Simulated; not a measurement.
# SiC (P6_3mc): P_Si, q = +1, part 2 of 2

Wanted: the geometry of P_Si at charge +1 in SiC (P6_3mc), and the states that it brings. We take a cell of 108 host atoms with 1 Si taken out and 1 P put in.

Plane-wave PAW DFT, r2SCAN; relaxation and single points of a defect supercell at fixed charge in a uniform background.

So far: The structure; Relaxing the atoms, r2SCAN.

### 3. Single point

Level of this step: plane-wave PAW DFT, r2SCAN; single point of a charged defect supercell on the structure relaxed with r2SCAN; PAW set soft_1.

The relaxed structure is kept and the sampling changed to a 2×2×2 shifted mesh. This run also reports how far each state near the gap is spread.

The sampling is now a 2×2×2 shifted mesh.

File qp1.point/input.yaml:

```yaml
crystal:
  checkpoint: "../qp1.relax.run"
  host: checkpoint
total_charge: 1
basis:
  ecutwfc: 500
  xc_grid: 2
hamiltonian:
  xc: r2scan
  pseudopotentials: { kind: paw, paw: { folder: soft_1 } }
kpoints:
  mp_grid: { grid: [2, 2, 2], shift: [0.5, 0.5, 0.5] }
scf:
  occupations: { method: fermi_dirac, width: 0.01 }
  max_iter: 60
output:
  forces: true
  eigenvalues: true
  charged_corrections:
    epsilon: [7.09, 7.09, 7.35]
    static_epsilon: [10.43, 10.43, 10.95]
    defect_position: [0.666667, 0.666667, 0.499722]
  eigenstates: { localisation: true }
  populations: true
  band_densities: [{ bands: [v1, v1] }, { bands: [c1, c1] }]
  write_density: true
  write_potential: true
  volumetric_format: npy
checkpoint:
  read: "../qp1.relax.run"
  write: "../qp1.point.run"
  compress: false
  write_wavefunctions: false
  write_every: 100000
```

Launch:

```console
$ dft run input.yaml --threads 4 --pin off --max-ram 15073MiB --backend cpu --events-out ev --progress --plain --runs-dir out
```

Numbers of over 12 decimals in the logs are rounded to 6 here.

The log of the run:

```text
[...]
crystal.checkpoint: the structure is that of <dir>, a `relax` run, at its step 6: its result, under r2scan at a charge of 1 e; 108 atoms read, 0 with a starting moment; crystal.structure_sha256 for this input is
[...]
Crystal: 108 atoms, lattice volume = 1116.095 Å³
Basis set: ecut = 500 eV, 28399 PW (Γ), exchange–correlation on 144×144×240 points (8 copies of the dense FFT grid, shifted against one another)
Bands: 324, of which v1, the nominal top of the filled ones, is band 216 counted from 1 (215 counted from 0)
Symmetry: 1 space group operations
[...]
k-points: 4 of 8 (time reversal used)
[...]
SCF iter   6: F=-48261.824847 eV  HF=-48261.824847 eV  |F-HF|=1.09e-8  |Δ(HF+E_count)|=   7.43e-8  Δρ=1.61e-6  dr2=3.35e-8  dr2_τ=3.15e-9  ethr=2.31e-11  ⟨swp⟩=15.2  Hψ=10082  notcnv=0
SCF 1 converged in 6 iterations: F = -48261.824847 eV  dr2 = 3.35e-8
[...]
SCF converged after 6 iterations
Free energy (F): -48261.824847 eV
[...]
Internal energy: -48261.824847 eV  (E = F + TS)
E sigma→0 (E₀):  -48261.824847 eV
Fermi energy:    10.684373 eV
[...]
--- Forces (eV/Å), atoms counted from 1 ---
  atom   1  Si     0.04092846    -0.02337609     0.03105074
  atom   2  Si    -0.03517875     0.02226209     0.03266799
  [... 26 atoms left out ...]
  atom  29  Si     0.04293341    -0.01714930     0.02908568
  [... 20 atoms left out ...]
  atom  50  Si    -0.03599776     0.00386005     0.02655505
  [... 2 atoms left out ...]
  atom  53  Si     0.05890591    -0.00783678     0.04049964
  [... 5 atoms left out ...]
  atom  59  C     -0.03821003     0.03206307    -0.03332508
  [... 11 atoms left out ...]
  atom  71  C      0.02313050    -0.01616853    -0.02733266
  [... 17 atoms left out ...]
  atom  89  Si     0.03595286    -0.02612881     0.02868418
  [... 8 atoms left out ...]
  atom  98  Si    -0.01813480     0.03439092     0.02528352
  [... 2 atoms left out ...]
  atom 101  P      0.00421906    -0.00479777     0.00731275
  [... 2 atoms left out ...]
  atom 104  C      0.04802714    -0.02799768     0.02117736
  [... 2 atoms left out ...]
  atom 107  C     -0.05160722     0.01500615    -0.03433482
  [... 1 atom left out ...]
  max |Σ_I F_I| component: 9.07e-2 eV/Å
[...]
F Makov-Payne    = n/a  (the rows are of the electrons' constant alone; dft place-levels tells what screens the charge)
[...]
--- Band table (eV) ---
[...]
[... further k-points left out ...]
--- Löwdin populations: 108 sites ---
  site symbol       q [e]
     0     Si      2.9258
     1     Si      2.9255
  [... 26 atoms left out ...]
    28     Si      2.9479
  [... 20 atoms left out ...]
    49     Si      2.9313
  [... 2 atoms left out ...]
    52     Si      2.9479
  [... 5 atoms left out ...]
    58      C      4.9085
  [... 11 atoms left out ...]
    70      C      4.9085
  [... 17 atoms left out ...]
    88     Si      2.9479
  [... 8 atoms left out ...]
    97     Si      2.9312
  [... 2 atoms left out ...]
   100      P      3.7165
  [... 2 atoms left out ...]
   103      C      4.9258
  [... 2 atoms left out ...]
   106      C      4.9085
  [... 1 atom left out ...]
  spilling = 0.010172 (of n_electrons = 432.000000)
--- Band densities, each state counted as filled ---
  window                                       electrons  max residual (eV)  cut levels
  bands: [v1, v1]                               2.000000             2.2e-9           0
  bands: [c1, c1]                               2.000000             4.7e-4           0
```

It took 2.9 min on 4 threads of Arm Neoverse V2, shared host; peak memory 8 GiB; 11 min of CPU time.

The column dr2 measures how far the density is from self-consistency, as an energy; F and HF (Harris–Foulkes) agree once it is small.

Under r2SCAN at a 2×2×2 shifted mesh the largest force component on this structure is 0.07 eV/Å.

From eigenstates.tsv, first k-point; energies on the run's zero. The participation number counts the atoms that a state is spread over, of 108; bands count from 0.

```csv
spin,band,energy (eV),occupation,participation,largest share on,share
both,210,8.705,2.00,65.2,C12,0.03
both,211,8.791,2.00,71.3,C44,0.03
both,212,8.916,2.00,76.8,C7,0.03
both,213,8.952,2.00,73.2,C24,0.03
both,214,9.039,2.00,70.9,C91,0.02
both,215,9.167,2.00,75.8,C12,0.02
both,216,12.197,0.00,76.4,P101,0.03
both,217,12.227,0.00,87.2,P101,0.03
both,218,12.523,0.00,87.5,Si28,0.02
both,219,12.555,0.00,80.5,Si64,0.02
both,220,12.780,0.00,98.4,P101,0.02
```

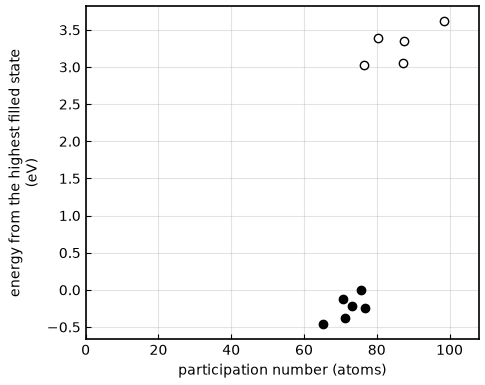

States next to the filling edge at the first k-point: energy against spread. Filled marks are occupied, open marks empty.

Under r2SCAN at the first k-point of a 2×2×2 shifted mesh, the highest filled state is spread over 76 of 108 atoms, and the lowest empty one, 3.03 eV above it, is spread over 76 of 108 atoms.

Valence electrons by atom (Löwdin), nearest atoms first, with the excess over far atoms of the same element, which can also hold differences between inequivalent host sites (the log counts sites from 0):

```csv
atom,distance from the centre (Å),electrons,excess
P101,0.01,3.717,-
C104,1.83,4.926,-0.046
C59,1.83,4.908,-0.064
C107,1.83,4.908,-0.064
C71,1.83,4.909,-0.064
Si89,3.08,2.948,0.012
Si29,3.08,2.948,0.012
Si50,3.08,2.931,-0.004
```

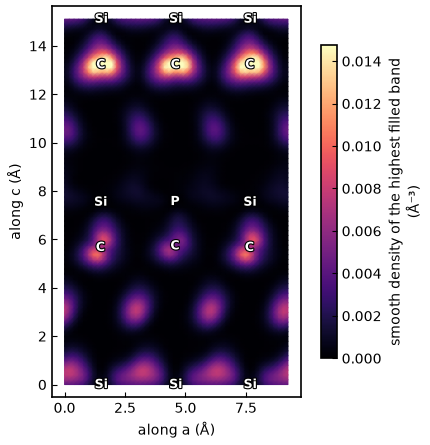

Smooth density of the highest filled band in the ac plane at fractional y = 0.667, through the centre, with atoms of Si and C and P within 0.45 Å of it.

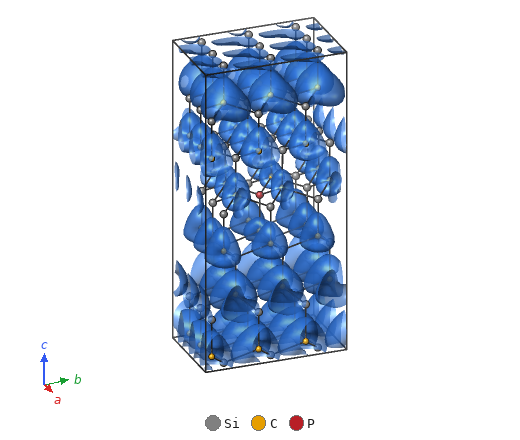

Surface of smooth density of the highest filled band = 0.0029 Å⁻³, which holds about 70 % of the integral of its size.

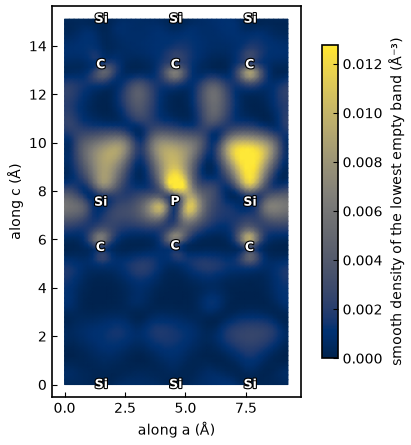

Smooth density of the lowest empty band in the ac plane at fractional y = 0.667, through the centre, with atoms of Si and C and P within 0.45 Å of it.

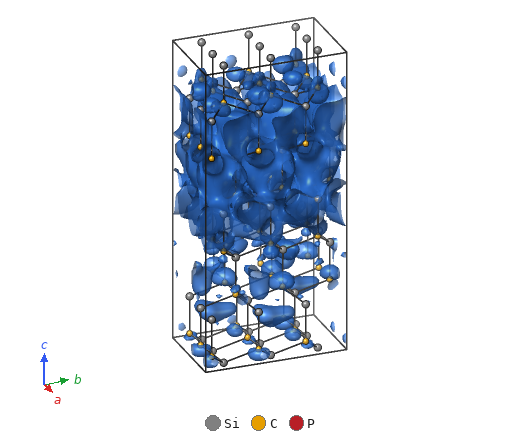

Surface of smooth density of the lowest empty band = 0.0019 Å⁻³, which holds about 70 % of the integral of its size.

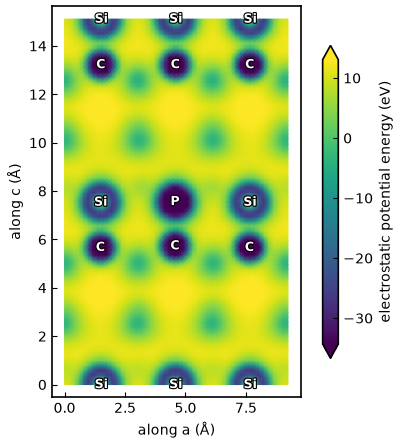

Electrostatic potential energy in the ac plane at fractional y = 0.667, through the centre, with atoms of Si and C and P within 0.45 Å of it. With pseudopotentials it is smooth inside the atoms' cores, unlike the true potential.

From the caveats of place-levels on the r2SCAN run of this state at a 2×2×2 shifted mesh, each cut to its opening words:

- charge +1: how wide its charge is, is not read beside other atoms or cores, and a band state would take no correction

### 4. Summary of results

| Item | Value |
| --- | --- |
| charge | +1 |
| total moment | none, the run has no spin polarisation |
| energy gained in the first finished relaxation of this state as set up | 3.78 eV, from the randomly displaced start |
| largest displacement from the ideal sites | 0.06 Å |
| neighbours of P101 | C 1.83, C 1.83, C 1.83, C 1.83, Si 3.09, Si 3.09, Si 3.09, Si 3.09, Si 3.09, Si 3.09, Si 3.09, Si 3.09, Si 3.09, Si 3.09 Å |
| move of P101 off its site | 0.01 Å |
| highest filled state at the first k-point | spread over 76 of 108 atoms |
| lowest empty state at the first k-point | 3.03 eV above it, spread over 76 of 108 atoms |

What this shows: At charge +1 the cell relaxes by 3.78 eV from its start (a figure that depends in part on that start) in its first finished relaxation; after the last one (r2SCAN) atoms stand up to 0.06 Å from the ideal sites; at the first k-point the highest filled state is spread over 76 of 108 atoms and the lowest empty one lies 3.03 eV above it. place-levels (r2SCAN) holds charge +1 at 0 μB, and puts (+1/0) at 2.41 eV (with band filling) above the valence top, with a gap of 2.37 eV. The energy fell by 3.776 eV from the randomly displaced start; against the sites as typed, C104 ends farthest off, by 0.06 Å, once the mean shift is taken out. Against a neutral run at the same places, place-levels reads the difference in charge as wide (3.46 Å where it is widest against the cell, wide from 1.39 Å); the carrier so read can be that of either run. Limits: r2SCAN makes the gap too small and tends to spread out bound carriers.

[Logs are printed without paths, hosts, clocks, repeated set-up lines and the standing remarks that a program may print on its own settings, such as how far it seeks lower states.]

[Hosts, paths, dates, database ids (printed as entryN), source tags and the programs' standing remarks are cut or masked in the printed files.]

[A defect's name tells the site on which it was built; relaxed atoms can leave that site.]

[For some hosts the program warned that the k-mesh of the response run may be too coarse for force constants and the static dielectric constant; such warnings are not shown here.]
